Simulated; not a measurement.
## Run report: C$_{2}$H$_{4}$MgSi, single-point calculation

System: C$_{2}$H$_{4}$MgSi, SMILES [MgH][C]#C[SiH3].
Method: RKS PBE0-D4/def2-TZVPP.

The geometry is a minimum found at another level. The geometry comes from this level: PBE0-D4/def2-TZVP.

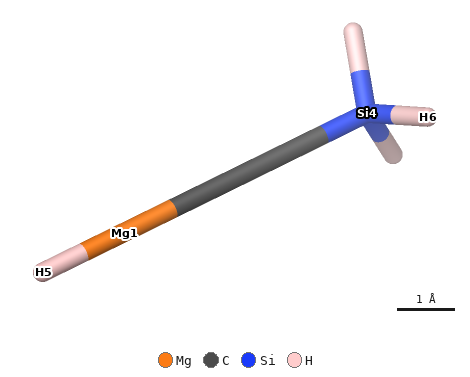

*The structure (stick view, seen at a tilt; atoms are numbered from 1 in the order of the input). Sticks mark near contacts.*

Bond lengths as drawn: C–C 1.22 Å, C–Mg 2.03 Å, C–Si 1.82 Å, H–Mg 1.69 Å and H–Si 1.49 Å.

**Results in brief**

```csv
quantity,value
outcome,converged
total energy,−15451.3840 eV
mean-field energy,−15451.2529 eV
dispersion energy,−0.1311 eV
SCF solution under orbital rotations,stable
HOMO,−7.70 eV
LUMO,−0.91 eV
hardware,"2 threads of Arm Neoverse V1, 23 GiB of memory available, shared host"
wall time,2.8 s (CPU time 5.4 s)
peak memory,0.36 GiB
```

**Input**
```yaml
crystal:
  periodic: [false, false, false]
  atoms:
    - {symbol: Mg, position_ang: [-0.015466, 2.600524, -1.818674]}
    - {symbol: C, position_ang: [-0.007280, 0.938502, -0.656083]}
    - {symbol: C, position_ang: [-0.000747, -0.063131, 0.044737]}
    - {symbol: Si, position_ang: [0.009067, -1.554370, 1.087010]}
    - {symbol: H, position_ang: [-0.021064, 3.987358, -2.788358]}
    - {symbol: H, position_ang: [0.726542, -1.279694, 2.358044]}
    - {symbol: H, position_ang: [0.693134, -2.664510, 0.376123]}
    - {symbol: H, position_ang: [-1.384176, -1.964690, 1.397212]}
basis:
  gaussian: {orbitals: def2-TZVPP}
hamiltonian: {xc: pbe0, dispersion: d4}
output: {orbitals: {seedname: orbitals}}
```

Launched with:
```bash
dft run in.yaml --threads 2 --pin off --events-out ev --progress --plain --max-ram 4352MiB
```

**What the program printed**
```
Functional definition: PBE0
  name "PBE0"
  cite "Adamo & Barone, J. Chem. Phys. 110, 6158 (1999) doi:10.1063/1.478522"
  cite "Perdew, Burke & Ernzerhof, Phys. Rev. Lett. 77, 3865 (1996) doi:10.1103/PhysRevLett.77.3865"
  parent pbe
  parameter a = 0.25
  parameter kappa = 0.804
  parameter beta = 0.06672455060314922
  exchange = (1 - a)*pbe_x(kappa = kappa, mu = beta*pi^2/3) + a*exact_x
  correlation = pbe_c(beta = beta)
1175 factors; their error is unknown
mean field evaluation 1: about -15444.9338 eV, gradient 4.9e1 eV
mean field evaluation 2: about -15436.2687 eV, gradient 7.0e1 eV
mean field evaluation 4: about -15450.9265 eV, gradient 1.1e1 eV
mean field evaluation 8: about -15451.2070 eV, gradient 3.7e-2 eV
mean field evaluation 16: about -15451.2528 eV, gradient 3.5e-5 eV
mean field -15451.25282608 eV, -567.8230681230 hartree, gradient 3.5e-5 eV, S^2 0.000000; 0 other end points of the search recorded, 0 dependent functions left out
reference -15451.25287018 eV, -567.8230697438 hartree; 21, 21 occupied and 171, 171 virtual orbitals, 1175 factors
Total energy: -15451.38400990 eV, -567.8278890395 hartree
```

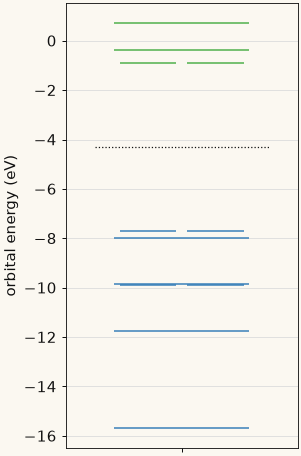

*Orbital energies near the frontier; the dotted line parts filled from empty levels, and levels within 0.02 eV of each other stand side by side.*

Highest filled −7.70 eV, lowest empty −0.91 eV, 6.79 eV apart.
